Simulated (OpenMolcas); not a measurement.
## Run report: AlH₂Cl, single-point calculation

- system: AlH₂Cl
- method: B2PLYP/STO-3G, RKS (OpenMolcas 26.06)

A bond length was changed on purpose from its optimised value.

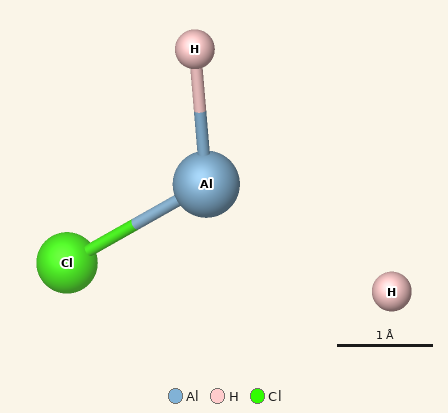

**Figure 1.** The input geometry (ball-and-stick view, seen at a tilt). Sticks mark near contacts.

### Summary

- outcome: converged
- total energy: −695.533165 hartree
- SCF energy: −695.512957 hartree
- correlation energy: −0.074845 hartree
- basis functions: 20
- HOMO: −5.27 eV
- LUMO: 3.66 eV
- dipole moment: 1.82 debye
- hardware: 1 thread of AMD EPYC (Zen 5), 64 GiB of memory available, shared host
- wall time: 2.7 s
- peak memory: 0.37 GiB

### Notes

Also noted for this run: the program prints the second-order term unscaled; the energy takes 0.27 of it.

### Input
```
* AlClH2 Kohn-Sham DFT

&GATEWAY
 BasLib = $CurrDir
 Coord
 4
 angstrom
 Al      -0.718818       0.069645      -0.009955
 H        1.587020       0.109500       0.013310
 H       -1.419688       1.438155      -0.027255
 Cl      -1.754308      -1.657165       0.000645
 Basis = STO-3G
 Group = NoSym

&SEWARD
 GridInput
 Grid=UltraFine
 End of Grid

&SCF
 KSDFT = B2PLYP_SCF
 Thresholds = 1e-10 1e-07 1e-07 1e-05
 PrOrbitals = 1 1

&MBPT2
 Frozen = 10
```

Launch command:
```bash
export MOLCAS_MEM=1860
pymolcas mol.inp > mol.log
```

### What the program printed
```
--- Start Module: gateway ---

                                              &GATEWAY

                       available to each process: 1.9 GB of memory, 1 thread

 Basis Set     1 Label: AL.STO-3G
 Basis set is read from library:.
 basistype.tbl is not found

 Basis Set     2 Label: H.STO-3G
 Basis set is read from library:.
 basistype.tbl is not found

 Basis Set     3 Label: CL.STO-3G
 Basis set is read from library:.
 basistype.tbl is not found

++    Symmetry information:
      ---------------------

                    Character Table for C1

                             E
                    a        1  x, y, xy, Rz, z, xz, Ry, yz, Rx, I
--

++    Basis set information:
      ----------------------

      Basis set label: AL.STO-3G.........

      Electronic valence basis set:
      ------------------
      Associated Effective Charge  13.000000 au
      Associated Actual Charge     13.000000 au
      Nuclear Model: Point charge

      Shell  nPrim  nBasis  Cartesian Spherical Contaminant
         s       9       3        X
         p       6       2        X

      Basis set label: H.STO-3G.........

      Electronic valence basis set:
      ------------------
      Associated Effective Charge   1.000000 au
      Associated Actual Charge      1.000000 au
      Nuclear Model: Point charge

      Shell  nPrim  nBasis  Cartesian Spherical Contaminant
         s       3       1        X

      Basis set label: CL.STO-3G.........

      Electronic valence basis set:
      ------------------
      Associated Effective Charge  17.000000 au
      Associated Actual Charge     17.000000 au
      Nuclear Model: Point charge

      Shell  nPrim  nBasis  Cartesian Spherical Contaminant
         s       9       3        X
         p       6       2        X
--

++    Molecular structure info:
      -------------------------

                    ************************************************
                    **** Cartesian Coordinates / bohr, angstrom ****
                    ************************************************

     Center  Label                x              y              z                     x              y              z
        1      AL1             -1.358369       0.131610      -0.018812             -0.718818       0.069645      -0.009955
        2      H2               2.999033       0.206925       0.025152              1.587020       0.109500       0.013310
        3      H3              -2.682822       2.717719      -0.051504             -1.419688       1.438155      -0.027255
        4      CL4             -3.315162      -3.131588       0.001219             -1.754308      -1.657165       0.000645

                    ***************************************
                    *    InterNuclear Distances / bohr    *
                    ***************************************

               1 AL1           2 H2            3 H3            4 CL4
    1 AL1      0.000000
    2 H2       4.358275        0.000000
    3 H3       2.905719        6.212362        0.000000
    4 CL4      3.804983        7.142499        5.883624        0.000000

                    *******************************************
                    *    InterNuclear Distances / angstrom    *
                    *******************************************

               1 AL1           2 H2            3 H3            4 CL4
    1 AL1      0.000000
    2 H2       2.306300        0.000000
    3 H3       1.537640        3.287440        0.000000
    4 CL4      2.013511        3.779648        3.113480        0.000000
--

            Nuclear Potential Energy             70.96895583 au

--- Stop Module: gateway /rc=_RC_ALL_IS_WELL_ ---

--- Start Module: seward ---

                                              &SEWARD

                       available to each process: 1.9 GB of memory, 1 thread

               SEWARD will generate:
                  Multipole Moment integrals up to order  2
                  Kinetic Energy integrals
                  Nuclear Attraction integrals (point charge)
                  One-Electron Hamiltonian integrals
                  Velocity integrals
                  Orbital angular momentum around ( -2.3803  -1.6104  -0.0077 )
                  Velocity quadrupole around ( -2.3803  -1.6104  -0.0077 )
                  Two-Electron Repulsion integrals

                   Integrals are discarded if absolute value <: 1.00E-14
                   Integral cutoff threshold is set to       <: 1.00E-16

            Nuclear Potential Energy             70.96895583 au

      Basis set specifications :
      Symmetry species         a
      Basis functions           20

--- Stop Module: seward /rc=_RC_ALL_IS_WELL_ ---

--- Start Module: scf ---

                                                &SCF

                       available to each process: 1.9 GB of memory, 1 thread

 ###############################################################################
 ###     Minimized-density-differences option turned off!                    ###
 ###############################################################################
++    Input section:
      --------------

      Header of the integral files:

      Cartesian coordinates in angstrom:
      -----------------------------------------------------
      No.  Label        X            Y            Z
      -----------------------------------------------------
       1   AL1       -0.71881800   0.06964500  -0.00995500
       2   H2         1.58702000   0.10950000   0.01331000
       3   H3        -1.41968800   1.43815500  -0.02725500
       4   CL4       -1.75430800  -1.65716500   0.00064500
      -----------------------------------------------------
      Nuclear repulsion energy =   70.96895583
--

++    Orbital specifications:
      -----------------------

      Symmetry species               1
                                     a
      Frozen orbitals                0
      Occupied orbitals             16
      Secondary orbitals             4
      Deleted orbitals               0
      Total number of orbitals      20
      Number of basis functions     20
--

      Molecular charge                           0.000

      Numerical integration parameters
      --------------------------------
      Radial quadrature type:                         MHL
      Size of radial grid:                            99
      Lebedev angular grid:                           41
      Angular grid pruned with the crowding factor:  1.00E+10
                                 and fading factor:  1.00E+01
      Screening threshold for integral computation:   1.00E-11
      Radial quadrature accuracy:                     1.00E-25
      Maximum batch size:                             128
      AO values are stored on disk
      The same grid will be used for all iterations.

      DFT functional specifications
      -----------------------------
      Using Libxc version: 6.2.2
      Please cite the following reference:
      S. Lehtola, C. Steigemann, M. J.T. Oliveira, and M. A.L. Marques.,  SoftwareX 7, 1–5 (2018) doi:10.1016/j.softx.2017.11.002

      * Becke 88
        - A. D. Becke.,  Phys. Rev. A 38, 3098 (1988) doi:10.1103/PhysRevA.38.3098
      * Lee, Yang & Parr
        - C. Lee, W. Yang, and R. G. Parr.,  Phys. Rev. B 37, 785 (1988) doi:10.1103/PhysRevB.37.785
        - B. Miehlich, A. Savin, H. Stoll, and H. Preuss.,  Chem. Phys. Lett. 157, 200 (1989) doi:10.1016/0009-2614(89)87234-3

++    Optimization specifications:
      ----------------------------

      SCF Algorithm: Conventional
      D(i)-D(i-1) density differences are used
      Number of density matrices in core                 5
      Maximum number of NDDO SCF iterations            400
      Maximum number of HF SCF iterations              400
      Threshold for SCF energy change             1.00E-10
      Threshold for density matrix                1.00E-07
      Threshold for Fock matrix                   1.00E-07
      Threshold for linear dependence             1.00E-09
      Threshold at which DIIS is turned on        1.50E-01
      Maximum depth in the DIIS procedure                5
      Maximum depth in the BFGS Hessian update          30
      Threshold at which QNR/C2DIIS is turned on  7.50E-02
      Threshold for Norm(delta) (QNR/C2DIIS)      1.00E-05
      All orbitals punched on: SCFORB
--

      Input vectors read from INPORB
      Orbital file label: *Guess orbitals

++ Convergence information
                                   B2PLYP_SCF iterations: Energy and convergence statistics

Iter     Tot. B2PLYP_SCF One-elec.       Two-elec.     Energy      Max Dij or  Max Fij      DNorm      TNorm      AccCon     Time
         Energy          Energy          Energy        Change      Delta Norm                                                in Sec.
   1  -695.255732592 -1127.211608865   360.986920441   0.00E+00    8.25E-01*   1.11E-01*    8.83E+00   1.06E+02   None         0.
   2  -695.362362627 -1133.495199347   367.163880888  -1.07E-01*   3.58E-01*   1.08E-01*    3.10E+00   1.07E+02   EDIIS        0.
   3  -695.497257528 -1128.891295989   362.425082628  -1.35E-01*   3.60E-01*   5.82E-02*    1.10E+00   1.06E+02   EDIIS        0.
   4  -695.500432886 -1130.993488878   364.524100159  -3.18E-03*   2.38E-02*   2.99E-02*    8.91E-01   1.06E+02   EDIIS        0.
   5  -695.512891323 -1129.923439025   363.441591870  -1.25E-02*   1.40E-03*   2.07E-03*    7.91E-02   1.06E+02   c2DIIS       0.
   6  -695.512956978 -1129.995168884   363.513256074  -6.57E-05*   2.40E-04*   9.36E-05*    5.83E-03   1.06E+02   QNRc2DIIS    0.
   7  -695.512957046 -1129.995796099   363.513883220  -6.84E-08*   1.12E-04*   2.68E-05*    1.13E-03   1.06E+02   QNRc2DIIS    0.
   8  -695.512957050 -1129.995095798   363.513182915  -4.13E-09*   3.63E-05*   1.79E-05*    5.99E-04   1.06E+02   QNRc2DIIS    0.
   9  -695.512957052 -1129.995444874   363.513531990  -1.52E-09*   2.67E-06    1.33E-06*    1.74E-04   1.06E+02   QNRc2DIIS    0.
  10  -695.512957052 -1129.995427431   363.513514547  -1.25E-11    4.22E-07    1.00E-07*    1.41E-05   1.06E+02   QNRc2DIIS    0.
  11  -695.512957052 -1129.995426415   363.513513531  -1.14E-13    6.87E-08    2.12E-08     2.29E-06   1.06E+02   QNRc2DIIS    0.

       Convergence after  11 Iterations
--

 *****************************************************************************************************************************
 *                                             SCF/KS-DFT Program, Final results                                             *
 *                                                       Final Results                                                       *
 *****************************************************************************************************************************

::    Total KS-DFT energy                            -695.5129570519
      One-electron energy                           -1129.9954264151
      Two-electron energy                             363.5135135308
      Nuclear repulsion energy                         70.9689558324
      Kinetic energy (interpolated)                   683.3059052064
      Virial theorem                                    1.0178646954
      Total spin, S(S+1)                                0.0000000000
      Total spin, S                                     0.0000000000
      Max non-diagonal density matrix element           0.0000000890
      Max non-diagonal Fock matrix element              0.0000000032

      All orbitals with orbital energies smaller than  E(LUMO)+0.5 are printed

++    Molecular orbitals:
      -------------------

      Title: RKS-DFT orbitals

      Molecular orbitals for symmetry species 1: a

          Orbital            1         2         3         4         5         6         7         8         9        10
          Energy         -101.7387  -56.4906   -9.6602   -7.2970   -7.2896   -7.2888   -4.3512   -2.7312   -2.7299   -2.7262
          Occ. No.          2.0000    2.0000    2.0000    2.0000    2.0000    2.0000    2.0000    2.0000    2.0000    2.0000

          Orbital           11        12        13        14        15        16        17        18        19        20
          Energy           -0.8458   -0.4317   -0.3413   -0.3132   -0.3086   -0.1936    0.1346    0.1762    0.3703    0.5069
          Occ. No.          2.0000    2.0000    2.0000    2.0000    2.0000    2.0000    0.0000    0.0000    0.0000    0.0000

--

++    Molecular charges:
      ------------------

      Mulliken charges per centre and basis function type
      ---------------------------------------------------

                AL1     H2      H3      CL4
      1s       5.0801  1.2370  1.2126  5.9918
      2px      2.4956  0.0000  0.0000  3.8476
      2pz      2.0818  0.0000  0.0000  3.9182
      2py      2.4466  0.0000  0.0000  3.6887
      Total   12.1041  1.2370  1.2126 17.4463

      N-E      0.8959 -0.2370 -0.2126 -0.4463

      Total electronic charge=   32.000000

      Total            charge=   -0.000000
--

++    Molecular properties:
      ---------------------

      Charge (e):
                      =   -0.0000
      Dipole Moment (debye):
      Origin of the operator (angstrom)=   -1.2596   -0.8522   -0.0041
                   X=  2.8955E-02               Y=  1.8219E+00               Z= -3.2042E-02           Total=  1.8224E+00
      Quadrupole Moment (debye*angstrom):
      Origin of the operator (angstrom)=   -1.2596   -0.8522   -0.0041
                  XX= -2.9410E+01              XY= -1.8642E+00              XZ= -7.0959E-02              YY= -2.6330E+01
                  YZ=  3.6245E-02              ZZ= -2.0050E+01
      In traceless form (debye*angstrom)
                  XX= -6.2198E+00              XY= -2.7963E+00              XZ= -1.0644E-01              YY= -1.5998E+00
                  YZ=  5.4367E-02              ZZ=  7.8196E+00
--

--- Stop Module: scf /rc=_RC_ALL_IS_WELL_ ---
--- Module scf spent 1 second ---

--- Start Module: mbpt2 ---

                                               &MBPT2

                       available to each process: 1.9 GB of memory, 1 thread

 ###############################################################################
 ###    WARNING: MP2 implementation intended for RHF references only         ###
 ###############################################################################
MBPT2 WARNING: Reference function according to RunFile:KS-DFT
I'll assume you know what you're doing and continue

WARNING!
Default frozen orbitals as non valence orbitals is overwritten by user input.
Default values:   7

      Cartesian coordinates in angstrom:
      -----------------------------------------------------
      No.  Label        X            Y            Z
      -----------------------------------------------------
       1   AL1       -0.71881800   0.06964500  -0.00995500
       2   H2         1.58702000   0.10950000   0.01331000
       3   H3        -1.41968800   1.43815500  -0.02725500
       4   CL4       -1.75430800  -1.65716500   0.00064500
      -----------------------------------------------------
      Nuclear repulsion energy =   70.96895583

      Contents of RUNFILE file:
      -------------------------

      Symmetry species                           1
                                                 a
      Number of basis functions                 20
      Frozen occupied orbitals                  10
      Active occupied orbitals                   6
      Active external orbitals                   4
      Deleted external orbitals                  0

      Reference numbers of frozen occupied orbitals according to the original input sequence
      symmetry species 1                        1  2  3  4  5  6  7  8  9 10

      Energies of the active occupied orbitals

      symmetry species 1                    -0.845834     -0.431684     -0.341293     -0.313234     -0.308594
                                            -0.193586

      Energies of the active external orbitals

      symmetry species 1                     0.134585      0.176226      0.370254      0.506861

      ********************************************************************************************************
      *                                               Results                                                *
      ********************************************************************************************************

 Conventional algorithm used...

       SCF energy                           =     -695.5129570519 a.u.
       Second-order correlation energy      =       -0.0748454823 a.u.

       Total energy                         =     -695.5878025342 a.u.
       Reference weight ( Cref**2 )         =        0.92240

::    Total MBPT2 energy                             -695.5878025342

       Zeroth-order energy (E0)             =     -338.5063783298 a.u.

       Shanks-type energy S1(E)             =     -695.5878182287 a.u.

       Data processing and timing information:

       Section                                              time(sec)
                                                          CPU  Elapsed

      Input data processing                              0.02      0.03
      Transformation of integrals                        0.01      0.00
      MBPT2 calculations (BJAI)                          0.00      0.00
      Total MBPT2 calculations                           0.03      0.03

--- Stop Module: mbpt2 /rc=_RC_ALL_IS_WELL_ ---

.##################.
.# Happy landing! #.
.##################.

    Timing: Wall=2.55 User=2.09 System=0.41
```

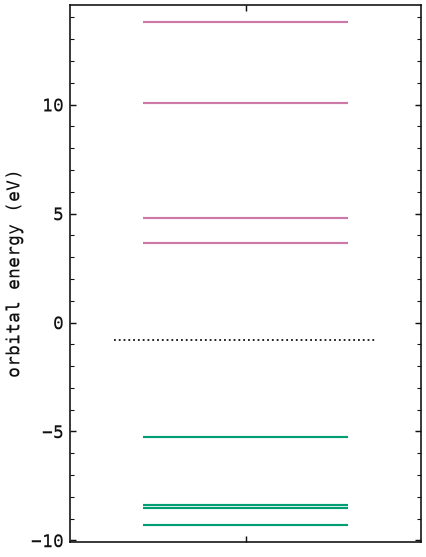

**Figure 2.** Orbital energies near the frontier; the dotted line parts filled from empty levels, and levels within 0.02 eV of each other stand side by side. Highest filled −5.27 eV, lowest empty 3.66 eV, 8.93 eV apart.

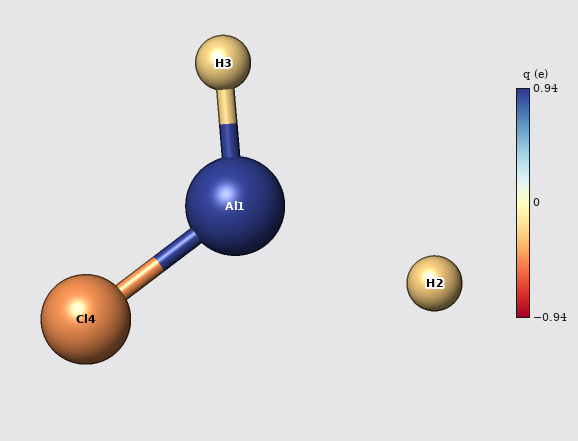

**Figure 3.** Mulliken charges, as the colour of each atom (ball-and-stick view, seen on its broad side; atoms are numbered from 1 in the order of the input). By element: Al +0.90, H −0.24 to −0.21 and Cl −0.45 e.
